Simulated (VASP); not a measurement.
# TiPt3: structure and properties in VASP, part 2 of 4

Aim: relax TiPt3, then compute properties on the relaxed cell. The start is a cell from a database of measured crystal structures.

VASP 6.6.1, plane waves and PAW; the level of theory is named at each step.

Still holding for the runs below: The k-mesh is coarse for a metal.

So far. Step 2 (Full relaxation (vdW-DF2)): It ends with forces that vanish by symmetry and a pressure of 0.02 GPa. The volume lies +13.1 % from that of the database's start. That is far more than a functional's usual error. The relaxed cell has a = 4.060 Å (conventional setting).

The database entry behind the starting cell is an old determination (1943), so it need not match the best structure at ambient conditions.

## Step 3: Second relaxation

Level of this step: vdW-DF2; plane waves and PAW (Pt, Ti_sv) (VASP).

A relaxation keeps the plane waves of the cell it began with, so it is repeated from the new cell, on a basis made for it.

File INCAR:

```
SYSTEM = TiPt3
PREC = Accurate
ENCUT = 400
EDIFF = 1E-06
NELM = 100
ISMEAR = 1
SIGMA = 0.2
LREAL = .FALSE.
ALGO = Normal
GGA = ML
AGGAC = 0
LUSE_VDW = .TRUE.
ZAB_VDW = -1.8867
LASPH = .TRUE.
NBANDS = 27
LORBIT = 11
LWAVE = .FALSE.
LCHARG = .FALSE.
KPAR = 2
IBRION = 2
NSW = 60
ISIF = 3
EDIFFG = -0.01
```

File POSCAR:

```
TiPt3
1.0
    4.0597447660      0.0000000000      0.0000000000
    0.0000000000      4.0597447660      0.0000000000
    0.0000000000      0.0000000000      4.0597447660
Pt Ti
3 1
Direct
    0.5000000000      0.5000000000      0.0000000000
    0.5000000000      0.0000000000      0.5000000000
    0.0000000000      0.5000000000      0.5000000000
    0.0000000000      0.0000000000      0.0000000000
```

File KPOINTS:

```
Automatic mesh
0
Gamma
6 6 6
0 0 0
```

The projector-augmented-wave data sets are Pt and Ti_sv (PBE family, release 64).

The run is started by

```bash
$ mpirun -np 2 vasp_std
```

Output:

```text
[banner, memory and clock lines left out]
running    2 mpi-ranks, on    1 nodes
 distrk:  each k-point on    1 cores,    2 groups
 distr:  one band on    1 cores,    1 groups

 POSCAR found type information on POSCAR PtTi
 POSCAR found :  2 types and       4 ions
 [... a notice as in an earlier step ...]

 [... a notice as in an earlier step ...]

 LDA part: xc-table for (Slater+PW92), standard interpolation
 POSCAR, INCAR and KPOINTS ok, starting setup
 FFT: planning ... GRIDC
 FFT: planning ... GRID_SOFT
 FFT: planning ... GRID
 WAVECAR not read
 entering main loop
       N       E                     dE             d eps       ncg     rms          rms(c)
DAV:   1     0.332880680321E+03    0.33288E+03   -0.18103E+04  1080   0.136E+03
DAV:   2     0.807410576529E+01   -0.32481E+03   -0.31273E+03  1130   0.369E+02
DAV:   3    -0.174052013151E+02   -0.25479E+02   -0.24387E+02  1445   0.945E+01
DAV:   4    -0.183250195599E+02   -0.91982E+00   -0.91671E+00  1353   0.175E+01
DAV:   5    -0.183510238909E+02   -0.26004E-01   -0.25998E-01  1395   0.293E+00    0.162E+01
DAV:   6    -0.181141193971E+02    0.23690E+00   -0.26294E+01  1403   0.307E+01    0.202E+01
DAV:   7    -0.161563223730E+02    0.19578E+01   -0.36955E+01  1530   0.362E+01    0.821E+00
DAV:   8    -0.154775019899E+02    0.67882E+00   -0.10034E+00  1390   0.756E+00    0.400E+00
DAV:   9    -0.153602612954E+02    0.11724E+00   -0.11494E+00  1577   0.574E+00    0.194E+00
DAV:  10    -0.153297367898E+02    0.30525E-01   -0.13095E-01  1451   0.262E+00    0.332E-01
DAV:  11    -0.153320902854E+02   -0.23535E-02   -0.38098E-03  1318   0.465E-01    0.419E-01
DAV:  12    -0.153303518719E+02    0.17384E-02   -0.85029E-03  1642   0.531E-01    0.759E-02
DAV:  13    -0.153303213061E+02    0.30566E-04   -0.26541E-04  1284   0.113E-01    0.117E-02
DAV:  14    -0.153303234967E+02   -0.21907E-05   -0.12088E-05  1360   0.228E-02    0.710E-03
DAV:  15    -0.153303234624E+02    0.34331E-07   -0.43844E-06  1207   0.173E-02
   1 F= -.15330323E+02 E0= -.15336953E+02  d E =-.153303E+02
 curvature:   0.00 expect dE= 0.000E+00 dE for cont linesearch  0.000E+00
 trial: gam= 0.00000 g(F)=  0.000E+00 g(S)=  0.546E-03 ort = 0.000E+00 (trialstep = 0.100E+01)
 search vector abs. value=  0.546E-03
 bond charge predicted
       N       E                     dE             d eps       ncg     rms          rms(c)
DAV:   1    -0.153394637080E+02   -0.91402E-02   -0.20428E-01  1150   0.383E+00    0.674E-01
DAV:   2    -0.153302905105E+02    0.91732E-02   -0.32107E-02  1156   0.134E+00    0.252E-01
DAV:   3    -0.153311712972E+02   -0.88079E-03   -0.10651E-02  1533   0.659E-01    0.312E-01
DAV:   4    -0.153299288597E+02    0.12424E-02   -0.56851E-03  1456   0.457E-01    0.102E-01
DAV:   5    -0.153299973581E+02   -0.68498E-04   -0.28011E-04  1570   0.835E-02    0.397E-02
DAV:   6    -0.153300407701E+02   -0.43412E-04   -0.15099E-04  1689   0.400E-02    0.211E-02
DAV:   7    -0.153300443463E+02   -0.35761E-05   -0.57271E-06  1080   0.128E-02    0.901E-03
DAV:   8    -0.153300448690E+02   -0.52276E-06   -0.84491E-07   655   0.781E-03
   2 F= -.15330045E+02 E0= -.15336767E+02  d E =0.278593E-03
 trial-energy change:    0.000279  1 .order    0.000225   -0.000546    0.000995
 step:   0.3094(harm=  0.3541)  dis= 0.00000  next Energy=   -15.330406 (dE=-0.828E-04)
 bond charge predicted
       N       E                     dE             d eps       ncg     rms          rms(c)
DAV:   1    -0.153348179547E+02   -0.47736E-02   -0.97358E-02  1150   0.264E+00    0.461E-01
DAV:   2    -0.153305559484E+02    0.42620E-02   -0.15146E-02  1150   0.904E-01    0.187E-01
DAV:   3    -0.153313020286E+02   -0.74608E-03   -0.73843E-03  1552   0.541E-01    0.280E-01
DAV:   4    -0.153303414667E+02    0.96056E-03   -0.41499E-03  1461   0.383E-01    0.687E-02
DAV:   5    -0.153303790210E+02   -0.37554E-04   -0.12692E-04  1468   0.611E-02    0.268E-02
DAV:   6    -0.153304014388E+02   -0.22418E-04   -0.74241E-05  1648   0.266E-02    0.160E-02
DAV:   7    -0.153304011179E+02    0.32089E-06   -0.20388E-06   941   0.772E-03
   3 F= -.15330401E+02 E0= -.15337054E+02  d E =-.776555E-04
 curvature:  -0.18 expect dE=-0.703E-06 dE for cont linesearch -0.703E-06
 trial: gam= 0.00000 g(F)=  0.406E-65 g(S)=  0.399E-05 ort =-0.467E-04 (trialstep = 0.862E+00)
 search vector abs. value=  0.399E-05
 reached required accuracy - stopping structural energy minimisation
```

Wall time 63 s (2 MPI ranks of Intel Xeon Platinum 8488C (Sapphire Rapids), shared host); peak memory 0.64 GiB; 2 min of CPU time.

From OUTCAR (step 3):

```text
  LATTYP: Found a simple cubic cell.
 ALAT       =     4.0597447660

The static configuration has the point symmetry O_h .

 Found     20 irreducible k-points:

   ENCUT  =  400.0 eV  29.40 Ry    5.42 a.u.   6.62  6.62  6.62*2*pi/ulx,y,z

   NELECT =      42.0000    total number of electrons

 E-fermi :  10.0352

 k-point     1 :       0.0000    0.0000    0.0000
  band No.  band energies     occupation
    ...
     16       8.5229      2.00000
     17       9.4629      2.00040
     18       9.9587      1.59768
     19       9.9587      1.59768
     20       9.9587      1.59766
     21      11.0870     -0.00000
     22      11.0870     -0.00000
     23      11.5608     -0.00000
     24      11.5608     -0.00000
     25      11.5608     -0.00000
    ...

 k-point     2 :       0.1667    0.0000    0.0000
  band No.  band energies     occupation
    ...
     16       8.5568      2.00000
     17       9.0353      2.00000
     18       9.0353      2.00000
     19       9.2049      2.00000
     20       9.9594      1.59333
     21      10.1927      0.02644
     22      10.8512     -0.00000
     23      10.8512     -0.00000
     24      10.9621     -0.00000
     25      11.1371     -0.00000
    ...

Total vdW correction in eV:      5.7639688

  Total       -0.0105013     -0.0105013     -0.0105013      0.0000000     -0.0000000      0.0000000
  in kB       -0.2511089     -0.2511089     -0.2511089      0.0000000     -0.0000000      0.0000000
  external PRESSURE =      -0.2511089 kB  Pullay stress =       0.0000000 kB

  energy-cutoff  :      400.00
  volume of cell :       67.00
      direct lattice vectors                 reciprocal lattice vectors
     4.061605156 -0.000000000  0.000000000     0.246208078 -0.000000000 -0.000000000
     0.000000000  4.061605156 -0.000000000     0.000000000  0.246208078 -0.000000000
     0.000000000  0.000000000  4.061605156    -0.000000000  0.000000000  0.246208078

 POSITION                                       TOTAL-FORCE (eV/Angst)
 -----------------------------------------------------------------------------------
      2.03080      2.03080      0.00000        -0.000000     -0.000000      0.000000
      2.03080      0.00000      2.03080        -0.000000      0.000000      0.000000
      0.00000      2.03080      2.03080         0.000000      0.000000      0.000000
      0.00000      0.00000      0.00000        -0.000000     -0.000000      0.000000
 -----------------------------------------------------------------------------------
    total drift:                                0.000000      0.000000      0.000000

  FREE ENERGIE OF THE ION-ELECTRON SYSTEM (eV)
  ---------------------------------------------------
  free  energy   TOTEN  =       -15.3304011179 eV

  energy  without entropy=      -15.3503610842  energy(sigma->0) =      -15.33705444

Total vdW correction in eV:      5.7639924

 total charge
# of ion       s       p       d       tot
------------------------------------------
    1        0.671   0.516   8.062   9.248
    2        0.671   0.516   8.062   9.248
    3        0.671   0.516   8.062   9.248
    4        2.191   6.111   1.781  10.084
--------------------------------------------------
tot          4.203   7.660  25.966  37.829

[... 5 parts as in an earlier step ...]

[... 6 further parts left out ...]
```

CONTCAR:

```
TiPt3
   1.00000000000000
     4.0616051555690404   -0.0000000000000000    0.0000000000000000
     0.0000000000000000    4.0616051555690404   -0.0000000000000000
     0.0000000000000000    0.0000000000000000    4.0616051555690404
  Pt              Ti
     3     1
Direct
     0.5000000000000000    0.5000000000000000    0.0000000000000000
     0.5000000000000000    0.0000000000000000    0.5000000000000000
     0.0000000000000000    0.5000000000000000    0.5000000000000000
     0.0000000000000000    0.0000000000000000    0.0000000000000000
```

Little changed from the start: no atom moved by 0.005 Å and no cell edge by 0.1 %.

This step gave:

* free energy (TOTEN): -15.33 eV
* energy at zero smearing: -15.34 eV
* Fermi energy: 10.04 eV
* pressure: -0.02511 GPa
* SCF cycles over all ionic steps: 30

It ends with forces that vanish by symmetry and a pressure of -0.03 GPa. The volume moved by only 0.14 %, so the volume is settled.

## Step 4: Density, ELF and potential (vdW-DF2)

The relaxed cell gets a fresh self-consistent run, on a basis set for its own volume, to fix the density and to check the remaining stress.

Changes to INCAR since step 3:

```diff
@@ -17,7 +17,5 @@
 LWAVE = .FALSE.
-LCHARG = .FALSE.
-KPAR = 2
-IBRION = 2
-NSW = 60
-ISIF = 3
-EDIFFG = -0.01
+LCHARG = .TRUE.
+ISIF = 2
+LELF = .TRUE.
+LVHAR = .TRUE.
```

File POSCAR:

```
TiPt3
1.0
    4.0616051556      0.0000000000      0.0000000000
    0.0000000000      4.0616051556      0.0000000000
    0.0000000000      0.0000000000      4.0616051556
Pt Ti
3 1
Direct
    0.5000000000      0.5000000000      0.0000000000
    0.5000000000      0.0000000000      0.5000000000
    0.0000000000      0.5000000000      0.5000000000
    0.0000000000      0.0000000000      0.0000000000
```

KPOINTS is that of step 3.

The run is started by

```bash
$ mpirun -np 2 vasp_std
```

Output:

```text
[banner, memory and clock lines left out]
running    2 mpi-ranks, on    1 nodes
 distrk:  each k-point on    2 cores,    1 groups
 distr:  one band on    1 cores,    2 groups

 POSCAR found type information on POSCAR PtTi
 POSCAR found :  2 types and       4 ions
 [... a notice as in an earlier step ...]

 [... a notice as in an earlier step ...]

 LDA part: xc-table for (Slater+PW92), standard interpolation
|                                                                             |
|           W    W    AA    RRRRR   N    N  II  N    N   GGGG   !!!           |
|           W    W   A  A   R    R  NN   N  II  NN   N  G    G  !!!           |
|           W    W  A    A  R    R  N N  N  II  N N  N  G       !!!           |
|           W WW W  AAAAAA  RRRRR   N  N N  II  N  N N  G  GGG   !            |
|           WW  WW  A    A  R   R   N   NN  II  N   NN  G    G                |
|           W    W  A    A  R    R  N    N  II  N    N   GGGG   !!!           |
|                                                                             |
|     The number of bands has been changed from the values supplied in        |
|     The orbitals not found in the WAVECAR file will be initialized with     |
|     random numbers, which is usually adequate. For correlated               |
|     calculations, however, you should redo the groundstate calculation.     |
|     I found NBANDS = 27. Now, NBANDS = 28.                                  |
|                                                                             |

 POSCAR, INCAR and KPOINTS ok, starting setup
 FFT: planning ... GRIDC
 FFT: planning ... GRID_SOFT
 FFT: planning ... GRID
 WAVECAR not read
 entering main loop
       N       E                     dE             d eps       ncg     rms          rms(c)
DAV:   1     0.332677157360E+03    0.33268E+03   -0.17744E+04  1120   0.131E+03
DAV:   2     0.542014715025E+01   -0.32726E+03   -0.31118E+03  1208   0.357E+02
DAV:   3    -0.174185007521E+02   -0.22839E+02   -0.21882E+02  1392   0.920E+01
DAV:   4    -0.183364151110E+02   -0.91791E+00   -0.91435E+00  1416   0.176E+01
DAV:   5    -0.183566839116E+02   -0.20269E-01   -0.20265E-01  1320   0.255E+00    0.162E+01
DAV:   6    -0.181423332579E+02    0.21435E+00   -0.20934E+01  1360   0.296E+01    0.203E+01
DAV:   7    -0.161738697784E+02    0.19685E+01   -0.34997E+01  1516   0.352E+01    0.828E+00
DAV:   8    -0.154697882472E+02    0.70408E+00   -0.85362E-01  1328   0.743E+00    0.394E+00
DAV:   9    -0.153620581424E+02    0.10773E+00   -0.95984E-01  1592   0.541E+00    0.198E+00
DAV:  10    -0.153299403028E+02    0.32118E-01   -0.11899E-01  1336   0.255E+00    0.332E-01
DAV:  11    -0.153321430110E+02   -0.22027E-02   -0.35633E-03  1252   0.452E-01    0.398E-01
DAV:  12    -0.153305866178E+02    0.15564E-02   -0.70020E-03  1588   0.492E-01    0.798E-02
DAV:  13    -0.153305483609E+02    0.38257E-04   -0.26621E-04  1236   0.115E-01    0.108E-02
DAV:  14    -0.153305503517E+02   -0.19908E-05   -0.11017E-05  1304   0.221E-02    0.589E-03
DAV:  15    -0.153305505000E+02   -0.14825E-06   -0.33800E-06  1132   0.154E-02
   1 F= -.15330550E+02 E0= -.15337209E+02  d E =0.199766E-01
```

The job ended after 21 s (2 MPI ranks; peak memory 0.5 GiB; 38 s of CPU time).

Parts of OUTCAR (step 4):

```text
  LATTYP: Found a simple cubic cell.
 ALAT       =     4.0616051556

The static configuration has the point symmetry O_h .

 Found     20 irreducible k-points:

   k-points           NKPTS =     20   k-points in BZ     NKDIM =     20   number of bands    NBANDS=     28

   NELECT =      42.0000    total number of electrons

 E-fermi :  10.0351

 k-point     1 :       0.0000    0.0000    0.0000
  band No.  band energies     occupation
    ...
     16       8.5226      2.00000
     17       9.4625      2.00039
     18       9.9584      1.59947
     19       9.9584      1.59947
     20       9.9584      1.59945
     21      11.0869     -0.00000
     22      11.0869     -0.00000
     23      11.5608     -0.00000
     24      11.5608     -0.00000
     25      11.5608     -0.00000
    ...

 k-point     2 :       0.1667    0.0000    0.0000
  band No.  band energies     occupation
    ...
     16       8.5565      2.00000
     17       9.0350      2.00000
     18       9.0350      2.00000
     19       9.2046      2.00000
     20       9.9590      1.59513
     21      10.1926      0.02653
     22      10.8512     -0.00000
     23      10.8512     -0.00000
     24      10.9620     -0.00000
     25      11.1371     -0.00000
    ...

Total vdW correction in eV:      5.7640688

  Total        0.0192854      0.0192854      0.0192854      0.0000000      0.0000000     -0.0000000
  in kB        0.4611548      0.4611548      0.4611548      0.0000000      0.0000000     -0.0000000
  external PRESSURE =       0.4611548 kB  Pullay stress =       0.0000000 kB

  energy-cutoff  :      400.00
  volume of cell :       67.00
      direct lattice vectors                 reciprocal lattice vectors
     4.061605156  0.000000000  0.000000000     0.246208078  0.000000000  0.000000000
     0.000000000  4.061605156  0.000000000     0.000000000  0.246208078  0.000000000
     0.000000000  0.000000000  4.061605156     0.000000000  0.000000000  0.246208078

 POSITION                                       TOTAL-FORCE (eV/Angst)
 -----------------------------------------------------------------------------------
      2.03080      2.03080      0.00000         0.000000      0.000000      0.000000
      2.03080      0.00000      2.03080         0.000000      0.000000      0.000000
      0.00000      2.03080      2.03080         0.000000      0.000000      0.000000
      0.00000      0.00000      0.00000         0.000000      0.000000      0.000000
 -----------------------------------------------------------------------------------
    total drift:                                0.000000      0.000000      0.000000

  FREE ENERGIE OF THE ION-ELECTRON SYSTEM (eV)
  ---------------------------------------------------
  free  energy   TOTEN  =       -15.3305505000 eV

  energy  without entropy=      -15.3505271211  energy(sigma->0) =      -15.33720937

Total vdW correction in eV:      5.7639886

 total charge
# of ion       s       p       d       tot
------------------------------------------
    1        0.671   0.516   8.062   9.248
    2        0.671   0.516   8.062   9.248
    3        0.671   0.516   8.062   9.248
    4        2.191   6.111   1.781  10.083
--------------------------------------------------
tot          4.203   7.660  25.966  37.829

[... 5 parts as in an earlier step ...]

[... 5 further parts left out ...]
```

This step gave:

```yaml
scf_cycles: 15
bands: 28
pressure: 0.04612 GPa
```

Valence electrons inside each PAW sphere by angular momentum. Sphere charges, by row:

```csv
atom,s (e),p (e),d (e),tot (e)
Pt1,0.671,0.516,8.062,9.248
Pt2,0.671,0.516,8.062,9.248
Pt3,0.671,0.516,8.062,9.248
Ti4,2.191,6.111,1.781,10.08
```

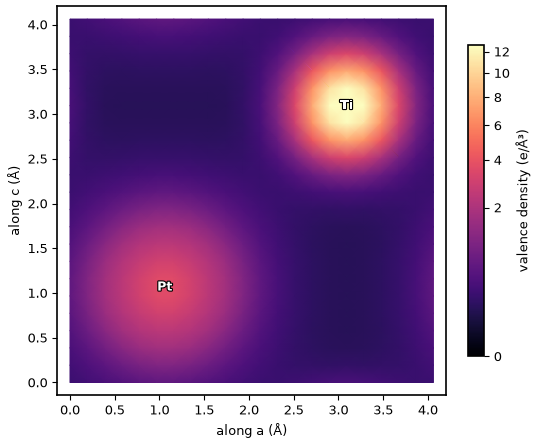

Valence density in the ac plane at fractional y = 0.000, with atoms of Pt and Ti within 0.2 Å of it. It is the smooth field of the valence electrons, not physical close to the nuclei. The map starts off the cell's origin, so that atoms lie inside it. The colour scale is stretched toward low values.

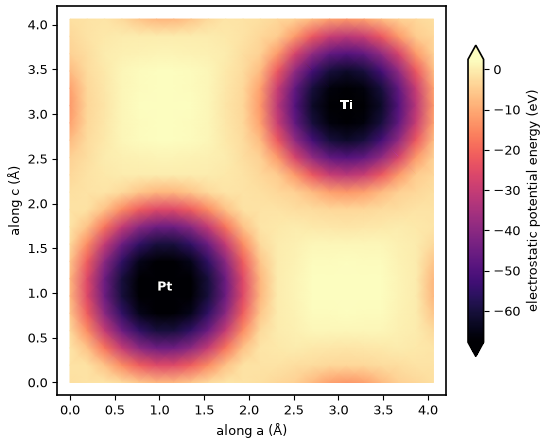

Electrostatic potential energy in the ac plane at fractional y = 0.000, with atoms of Pt and Ti within 0.2 Å of it. With pseudopotentials it is smooth inside the atoms' cores, unlike the true potential. The map starts off the cell's origin, so that atoms lie inside it.

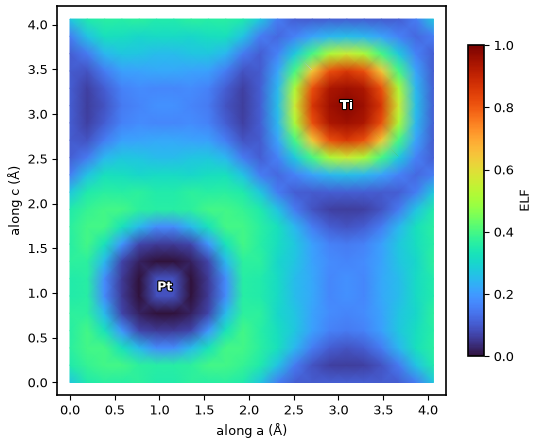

ELF in the ac plane at fractional y = 0.000, with atoms of Pt and Ti within 0.2 Å of it. It is the smooth field of the valence electrons, not physical close to the nuclei. The map starts off the cell's origin, so that atoms lie inside it.

In this run the pressure is 0.05 GPa, small enough to go on.

[end of part 2 of 4]

[Lines on the potential files, build, host, timing and source positions are cut from VASP's logs without a mark.]

[Logs are printed without paths, hosts, clocks, repeated set-up lines and the standing remarks that a program may print on its own settings, such as how far it seeks lower states.]

[Hosts, paths, dates, database ids (printed as entryN), source tags and the programs' standing remarks are cut or masked in the printed files.]

[A measured line is paired with the nearest computed mode of its activity, which favours agreement.]

[In band tables of VASP the shares of atoms and orbitals are scaled to a sum of 1 inside the atoms' spheres.]
